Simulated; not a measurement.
# The hydrogen on a lattice site H_C in SiC (F-43m) at charge +3, part 2 of 2

Aim: the structure, spin and electronic states of H_C in SiC (F-43m) with charge +3. The model is a cell of 54 host atoms with 1 C taken out and 1 H put in.

Plane-wave PAW DFT, r2SCAN; relaxation and single points of a defect supercell at fixed charge in a uniform background.

So far: Starting point; Relaxing the atoms, r2SCAN.

### Step 3. Single point on the relaxed structure

Level of this step: plane-wave PAW DFT, r2SCAN; single point of a charged defect supercell on the structure relaxed with r2SCAN.

This run also reports how far each state near the gap is spread.

File qp3.point/input.yaml:

```yaml
crystal:
  checkpoint: "../qp3.relax.run"
  host: checkpoint
total_charge: 3
basis:
  ecutwfc: 500
  xc_grid: 2
hamiltonian:
  xc: r2scan
kpoints:
  mp_grid: { grid: [2, 2, 2], shift: [0.5, 0.5, 0.5] }
scf:
  occupations: { method: fixed }
  max_iter: 80
output:
  forces: true
  eigenvalues: true
  charged_corrections:
    epsilon: 7.01
    static_epsilon: 10.34
    defect_position: [0.416667, 0.416667, 0.416667]
  eigenstates: { localisation: true }
  populations: true
checkpoint:
  read: "../qp3.relax.run"
  write: "../qp3.point.run"
  compress: false
  write_wavefunctions: false
  write_every: 100000
```

The run is started by

```bash
$ dft run input.yaml --threads 4 --pin off --max-ram 7536MiB --backend cpu --events-out ev --progress --plain --runs-dir out
```

Numbers of over 12 decimals in the logs are rounded to 6 here.

Output:

```text
[...]
crystal.checkpoint: the structure is that of <dir>, a `relax` run, at its step 11: its result, under r2scan at a charge of 3 e; 54 atoms read, 0 with a starting moment; crystal.structure_sha256 for this input is
[...]
Crystal: 54 atoms, lattice volume = 558.130 Å³
Basis set: ecut = 500 eV, 14163 PW (Γ), exchange–correlation on 144×144×144 points (8 copies of the dense FFT grid, shifted against one another)
Bands: 159, of which v1, the nominal top of the filled ones, is band 105 counted from 1 (104 counted from 0)
Symmetry: 1 space group operations
[...]
k-points: 4 of 8 (time reversal used)
[...]
SCF iter   1: F=—  HF=-23857.257174 eV  |F-HF|=—  |Δ(HF+E_count)|=         —  Δρ=1.28e-6  dr2=9.47e-9  dr2_τ=1.16e-10  ethr=1.43e-11  ⟨swp⟩=3.0  Hψ=1474  notcnv=0
[...]
SCF iter   2: F=-23857.257174 eV  HF=-23857.257174 eV  |F-HF|=3.56e-9  |Δ(HF+E_count)|=   5.16e-9  Δρ=8.55e-7  dr2=4.34e-9  dr2_τ=3.93e-11  ethr=4.51e-12  ⟨swp⟩=2.2  Hψ=1111  notcnv=0
SCF 1 converged in 2 iterations: F = -23857.257174 eV  dr2 = 4.34e-9
[...]
SCF converged after 2 iterations
Free energy (F): -23857.257174 eV
[...]
Internal energy: -23857.257174 eV  (E = F + TS)
E sigma→0 (E₀):  -23857.257174 eV
Fermi energy:    9.053414 eV
[...]
--- Forces (eV/Å), atoms counted from 1 ---
  atom   1  Si     0.00060940     0.00514454    -0.00293712
  atom   2  C     -0.00254041    -0.00076267    -0.00057076
  [... 7 atoms left out ...]
  atom  10  C      0.00742560     0.00170955    -0.00181971
  [... 5 atoms left out ...]
  atom  16  C      0.00551593    -0.00040165     0.00066409
  [... 9 atoms left out ...]
  atom  26  C     -0.00419808    -0.00114710     0.01093117
  atom  27  Si     0.00938873     0.00603675     0.00942969
  atom  28  H     -0.00931154    -0.00969577    -0.00516852
  atom  29  Si     0.00043468    -0.00204366    -0.00565007
  [... 2 atoms left out ...]
  atom  32  C     -0.00434455    -0.00052725     0.00428303
  atom  33  Si    -0.00172910    -0.00473955    -0.00190548
  atom  34  C      0.00753897     0.00216949     0.00628542
  [... 10 atoms left out ...]
  atom  45  Si    -0.00220986    -0.00362898    -0.00289715
  [... 9 atoms left out ...]
  max |Σ_I F_I| component: 1.76e-3 eV/Å
--- Charged-cell corrections in eV (Makov–Payne, q = +3.000 e, ε = 7.010 of the electrons, 10.340 with the ions) ---
[...]
E_corr1          = +3.242705  (monopole, q²α_M/2εL)
  F Makov-Payne    = n/a  (the rows are of the electrons' constant alone; dft place-levels tells what screens the charge)
[...]
--- Band table (eV) ---
[...]
[... further k-points left out ...]
--- Löwdin populations: 54 sites ---
  site symbol       q [e]
     0     Si      2.8558
     1      C      4.9965
  [... 7 atoms left out ...]
     9      C      4.9757
  [... 5 atoms left out ...]
    15      C      4.9766
  [... 9 atoms left out ...]
    25      C      4.9756
    26     Si      2.9080
    27      H      1.1619
    28     Si      2.8467
  [... 2 atoms left out ...]
    31      C      4.9765
    32     Si      2.8458
    33      C      4.9742
  [... 10 atoms left out ...]
    44     Si      2.8456
  [... 9 atoms left out ...]
  spilling = 0.010101 (of n_electrons = 210.000000)
```

The job ended after 22 s (4 threads of Arm Neoverse V1, shared host; peak memory 2.3 GiB).

From eigenstates.tsv, first k-point; energies on the run's zero. The participation number counts the atoms that a state is spread over, of 54; bands count from 0.

```csv
spin,band,energy (eV),occupation,participation,largest share on,share
both,99,8.378,2.00,38.3,C32,0.04
both,100,8.467,2.00,30.2,C54,0.06
both,101,8.536,2.00,36.6,C50,0.06
both,102,8.536,2.00,36.6,C18,0.05
both,103,9.053,2.00,30.4,C52,0.05
both,104,9.053,2.00,30.4,C38,0.05
both,105,11.030,0.00,13.6,H28,0.17
both,106,11.750,0.00,21.0,Si29,0.15
both,107,11.751,0.00,21.0,Si33,0.12
both,108,11.992,0.00,39.2,Si27,0.07
both,109,12.492,0.00,35.9,Si29,0.08
```

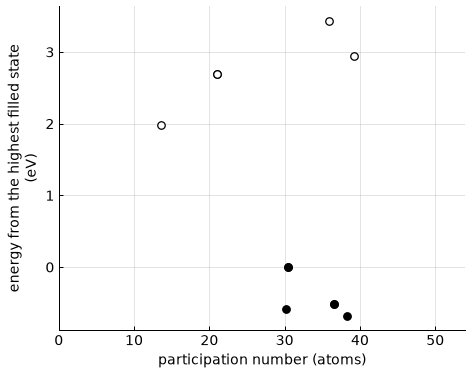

States next to the filling edge at the first k-point: energy against spread. Filled marks are occupied, open marks empty.

Under r2SCAN at the first k-point of a 2×2×2 shifted mesh, the highest filled state is spread over 30 of 54 atoms, and the lowest empty one, 1.98 eV above it, is spread over 14 of 54 atoms.

Valence electrons by atom (Löwdin), nearest atoms first, with the excess over far atoms of the same element, which can also hold differences between inequivalent host sites (the log counts sites from 0):

```csv
atom,distance from the centre (Å),electrons,excess
H28,0.24,1.162,-
Si27,2.04,2.908,0.051
Si33,2.16,2.846,-0.011
Si29,2.17,2.847,-0.010
Si45,2.18,2.846,-0.011
C26,3.07,4.976,-0.023
C10,3.07,4.976,-0.023
C16,3.07,4.977,-0.022
```

From the caveats of place-levels on the r2SCAN run of this state at a 2×2×2 shifted mesh, each cut to its opening words:

- charge +3: it parts from the run at its places by a charge that spreads by about 1.8 Å along one vector (1.3 Å or more is wide), by its potential at epsilon 7.01, taken [...]
- charge +3: its alignment with the host at atomic sites is doubtful: the mean over the far sites moves by -0.3889 eV from their farther parts to their nearer, more than [...]

### Step 4. Outcome

| Quantity | Value |
| --- | --- |
| charge | +3 |
| total moment | none, the run has no spin polarisation |
| energy gained in the first finished relaxation of this state as set up | 4.17 eV, from the randomly displaced start |
| largest displacement from the ideal sites | 0.28 Å |
| neighbours of H28 | Si 1.81, Si 2.25, Si 2.26, Si 2.26, C 2.88, C 2.88, C 2.88 Å |
| move of H28 off its site | 0.24 Å |
| highest filled state at the first k-point | spread over 30 of 54 atoms |
| lowest empty state at the first k-point | 1.98 eV above it, spread over 14 of 54 atoms |

In words: At charge +3 the cell relaxes by 4.17 eV from its start (a figure that depends in part on that start) in its first finished relaxation; after the last one (r2SCAN) atoms stand up to 0.28 Å from the ideal sites; at the first k-point the highest filled state is spread over 30 of 54 atoms and the lowest empty one lies 1.98 eV above it. place-levels (r2SCAN) holds charge +3 at 0 μB, and puts (+4/+3) at -0.02 eV (with band filling) and (+3/+1) at 0.43 eV above the valence top, with a gap of 1.71 eV. The energy fell by 4.175 eV from the randomly displaced start; against the sites as typed, Si45 ends farthest off, by 0.28 Å, once the mean shift is taken out. Against a neutral run at the same places, place-levels reads the difference in charge as wide (1.78 Å where it is widest against the cell, wide from 1.31 Å); the carrier so read can be that of either run. Limits: r2SCAN makes the gap too small and tends to spread out bound carriers.

[Logs are printed without paths, hosts, clocks, repeated set-up lines and the standing remarks that a program may print on its own settings, such as how far it seeks lower states.]

[Hosts, paths, dates, database ids (printed as entryN), source tags and the programs' standing remarks are cut or masked in the printed files.]

[A defect's name tells the site on which it was built; relaxed atoms can leave that site.]

[For some hosts the program warned that the k-mesh of the response run may be too coarse for force constants and the static dielectric constant; such warnings are not shown here.]
